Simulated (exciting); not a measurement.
# AgAu3 (Pm-3m) in exciting: equation of state

Aim: energy against volume of AgAu3 in PBEsol, for its equilibrium volume and stiffness.

All numbers are computed with exciting sodium; they aren't measurements. Logs are shortened: lines on timing, memory, paths and dates and some standing lists are left out, and cuts for length are marked.

### 1 Starting point

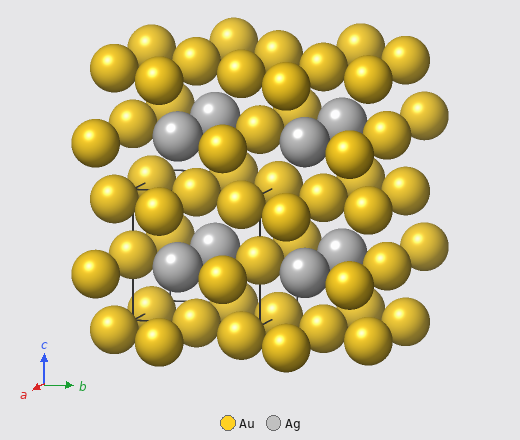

The structure, seen slightly off an axis (gold amber, silver light grey).

The cell comes from a database or a generator and needn't be the stable form of this composition.

### 2 Equation of state, PBEsol, 16.45 Å³/atom (volume scaled by 0.94)

input.xml

```xml
<input>
  <title>AgAu3</title>
  <structure speciespath="./" tshift="false">
    <crystal scale="1">
      <basevect>7.629756003495 0.000000000000 0.000000000000</basevect>
      <basevect>0.000000000000 7.629756003495 0.000000000000</basevect>
      <basevect>0.000000000000 0.000000000000 7.629756003495</basevect>
    </crystal>
    <species speciesfile="Au.xml" rmt="2.3">
      <atom coord="0.000000000000 0.000000000000 0.500000000000"/>
      <atom coord="0.000000000000 0.500000000000 0.000000000000"/>
      <atom coord="0.500000000000 0.000000000000 0.000000000000"/>
    </species>
    <species speciesfile="Ag.xml" rmt="2.3">
      <atom coord="0.500000000000 0.500000000000 0.500000000000"/>
    </species>
  </structure>
  <groundstate do="fromscratch" ngridk="7 7 7" rgkmax="9" gmaxvr="14" lmaxapw="10" lmaxmat="10" lmaxvr="8" xctype="GGA_PBE_SOL" stype="Fermi Dirac" swidth="0.00183747" nempty="30" ValenceRelativity="iora*" epsengy="1e-05" epspot="1e-05" maxscl="60" outputlevel="normal"/>
</input>
```

Potentials or basis: all-electron LAPW+lo, shipped species files, valence relativity iora*.

Command:

```console
> OMP_NUM_THREADS=1 exciting_smp
```

INFO.OUT:

```text
================================================================================
EXCITING SODIUM started
[... 10 lines left out ...]

 Lattice vectors (cartesian) :
      7.6297560035      0.0000000000      0.0000000000
      0.0000000000      7.6297560035      0.0000000000
      0.0000000000      0.0000000000      7.6297560035

 Reciprocal lattice vectors (cartesian) :
      0.8235106476      0.0000000000      0.0000000000
      0.0000000000      0.8235106476      0.0000000000
      0.0000000000      0.0000000000      0.8235106476

 Unit cell volume                           :     444.1523342023
 Brillouin zone volume                      :       0.5584800402

 Species :    1 (Au)
     parameters loaded from                 :    Au.xml
     name                                   :    gold
     nuclear charge                         :     -79.00000000
     electronic charge                      :      79.00000000
     atomic mass                            :  359048.05590000
     muffin-tin radius                      :       2.30000000
     # of radial points in muffin-tin       :     450

     atomic positions (lattice) :
       1 :   0.00000000  0.00000000  0.50000000
       2 :   0.00000000  0.50000000  0.00000000
       3 :   0.50000000  0.00000000  0.00000000

 Species :    2 (Ag)
     parameters loaded from                 :    Ag.xml
     name                                   :    silver
     nuclear charge                         :     -47.00000000
     electronic charge                      :      47.00000000
     atomic mass                            :  196631.69970000
     muffin-tin radius                      :       2.30000000
     # of radial points in muffin-tin       :     400

     atomic positions (lattice) :
       1 :   0.50000000  0.50000000  0.50000000

 Total number of atoms per unit cell        :       4

 Spin treatment                             :    spin-unpolarised

 Number of Bravais lattice symmetries       :      48
 Number of crystal symmetries               :      48

 k-point grid                               :       7    7    7
 Total number of k-points                   :      20
 k-point set is reduced with crystal symmetries

 R^MT_min * |G+k|_max (rgkmax)              :       9.00000000
 Species with R^MT_min                      :       1 (Au)
 Maximum |G+k| for APW functions            :       3.91304348
 Maximum |G| for potential and density      :      14.00000000

 G-vector grid sizes                        :      36    36    36
 Total number of G-vectors                  :   20479

 Maximum angular momentum used for
     APW functions                          :      10
     computing H and O matrix elements      :      10
     potential and density                  :       8
     inner part of muffin-tin               :       2

 Total nuclear charge                       :    -284.00000000
 Total electronic charge                    :     284.00000000
 Total core charge                          :     172.00000000
 Total valence charge                       :     112.00000000

 Number of empty states                     :      30
 Total number of valence states             :      87

 Maximum Hamiltonian size                   :     552
 Maximum number of plane-waves              :     461
 Total number of local-orbitals             :      91

 Exchange-correlation type                  :      22
     PBEsol, Phys. Rev. Lett. 100, 136406 (2008)
     Generalised gradient approximation (GGA)

 Smearing scheme                            :    Fermi-Dirac
 Smearing width                             :       0.00183747

 Using multisecant Broyden potential mixing
[... 16 lines left out ...]
+ SCF iteration number :    1                                                  +
++++++++++++++++++++++++++++++++++++++++++++++++++++++++++++++++++++++++++++++++
 Total energy                               :    -62374.80793032
 _______________________________________________________________
 Fermi energy                               :         0.43701223
 Kinetic energy                             :     71243.65038387
 Coulomb energy                             :   -132392.02069729
 Exchange energy                            :     -1207.23790976
 Correlation energy                         :       -19.19970713

 DOS at Fermi energy (states/Ha/cell)       :        36.47531691

 Electron charges :
     core                                   :       172.00000000
     core leakage                           :         0.00458946
     valence                                :       112.00000000
     interstitial                           :         9.02740772
     charge in muffin-tin spheres :
                  atom     1    Au          :        76.58652243
                  atom     2    Au          :        76.58652243
                  atom     3    Au          :        76.58652243
[... 26 lines left out ...]
                  atom     4    Ag          :        45.27350606
     total charge in muffin-tins            :       275.63440589
     total charge                           :       284.00000000

 RMS change in effective potential (target) :  0.329916E-02  ( 0.100000E-04)
 Absolute change in total energy   (target) :  0.660739      ( 0.100000E-04)
 Charge distance                   (target) :  0.848576E-04  ( 0.100000E-04)

++++++++++++++++++++++++++++++++++++++++++++++++++++++++++++++++++++++++++++++++
[... 7 further cycles ...]
+ SCF iteration number :   18                                                  +
++++++++++++++++++++++++++++++++++++++++++++++++++++++++++++++++++++++++++++++++
 Total energy                               :    -62442.58168873
 _______________________________________________________________
 Fermi energy                               :         0.39165989
 Kinetic energy                             :     71198.47775612
 Coulomb energy                             :   -132413.41130543
 Exchange energy                            :     -1208.44027909
 Correlation energy                         :       -19.20786033

 DOS at Fermi energy (states/Ha/cell)       :        46.53333871

 Electron charges :
     core                                   :       172.00000000
     core leakage                           :         0.00430918
     valence                                :       112.00000000
     interstitial                           :         8.36528176
     charge in muffin-tin spheres :
                  atom     1    Au          :        76.78706165
                  atom     2    Au          :        76.78706165
                  atom     3    Au          :        76.78706165
                  atom     4    Ag          :        45.27353330
     total charge in muffin-tins            :       275.63471824
     total charge                           :       284.00000000

 RMS change in effective potential (target) :  0.301309E-03  ( 0.100000E-04)
 Absolute change in total energy   (target) :  0.577313      ( 0.100000E-04)
 Charge distance                   (target) :  0.381200E-04  ( 0.100000E-04)

++++++++++++++++++++++++++++++++++++++++++++++++++++++++++++++++++++++++++++++++
+ SCF iteration number :   19                                                  +
++++++++++++++++++++++++++++++++++++++++++++++++++++++++++++++++++++++++++++++++
 Total energy                               :    -62442.80776625
 _______________________________________________________________
 Fermi energy                               :         0.39165111
 Kinetic energy                             :     71198.41595236
 Coulomb energy                             :   -132413.56939946
 Exchange energy                            :     -1208.44641557
 Correlation energy                         :       -19.20790359
[... 241 lines left out ...]
 DOS at Fermi energy (states/Ha/cell)       :        46.53225003

 Electron charges :
     core                                   :       172.00000000
     core leakage                           :         0.00430908
     valence                                :       112.00000000
     interstitial                           :         8.36512942
     charge in muffin-tin spheres :
                  atom     1    Au          :        76.78710967
                  atom     2    Au          :        76.78710967
                  atom     3    Au          :        76.78710967
                  atom     4    Ag          :        45.27354155
     total charge in muffin-tins            :       275.63487058
     total charge                           :       284.00000000

 RMS change in effective potential (target) :  0.842812E-10  ( 0.100000E-04)
 Absolute change in total energy   (target) :  0.852677E-06  ( 0.100000E-04)
 Charge distance                   (target) :  0.800804E-10  ( 0.100000E-04)

++++++++++++++++++++++++++++++++++++++++++++++++++++++++++++++++++++++++++++++++
| Convergency criteria checked for the last 2 iterations                       +
| Convergence targets achieved. Performing final SCF iteration                 +
++++++++++++++++++++++++++++++++++++++++++++++++++++++++++++++++++++++++++++++++
 Total energy                               :    -62442.77091441
 _______________________________________________________________
 Fermi energy                               :         0.39165455
 Kinetic energy                             :     71198.42792236
 Coulomb energy                             :   -132413.54552833
 Exchange energy                            :     -1208.44541196
 Correlation energy                         :       -19.20789649

 DOS at Fermi energy (states/Ha/cell)       :        46.53225001

 Electron charges :
     core                                   :       172.00000000
     core leakage                           :         0.00430908
     valence                                :       112.00000000
     interstitial                           :         8.36512942
     charge in muffin-tin spheres :
                  atom     1    Au          :        76.78710967
                  atom     2    Au          :        76.78710967
                  atom     3    Au          :        76.78710967
                  atom     4    Ag          :        45.27354155
     total charge in muffin-tins            :       275.63487058
     total charge                           :       284.00000000

++++++++++++++++++++++++++++++++++++++++++++++++++++++++++++++++++++++++++++++++
[... 7 lines left out ...]

--------------------------------------------------------------------------------
- CAUTION! Warnings have been written in file WARNING.OUT !                    -
--------------------------------------------------------------------------------
================================================================================
| EXCITING SODIUM stopped                                                      =
================================================================================
```

Wall time 6 min (1 thread of Arm Neoverse V2, shared host); peak memory 0.2 GiB.

What came out:

* Free energy: -1699154.3709 eV
* Band gap on the k mesh: none (metal or under the smearing width)
* All electrons inside the program's atomic spheres: Au 76.79; Ag 45.27 (radii Au 2.3, Ag 2.3 bohr)

Caveat: the log's total energy holds no entropy term; the free energy is that total less TS from the occupations; the basis of Au and Ba changes in steps between geometries, so energy differences can be off by several meV.

(Part 1 of 2 ends here.)
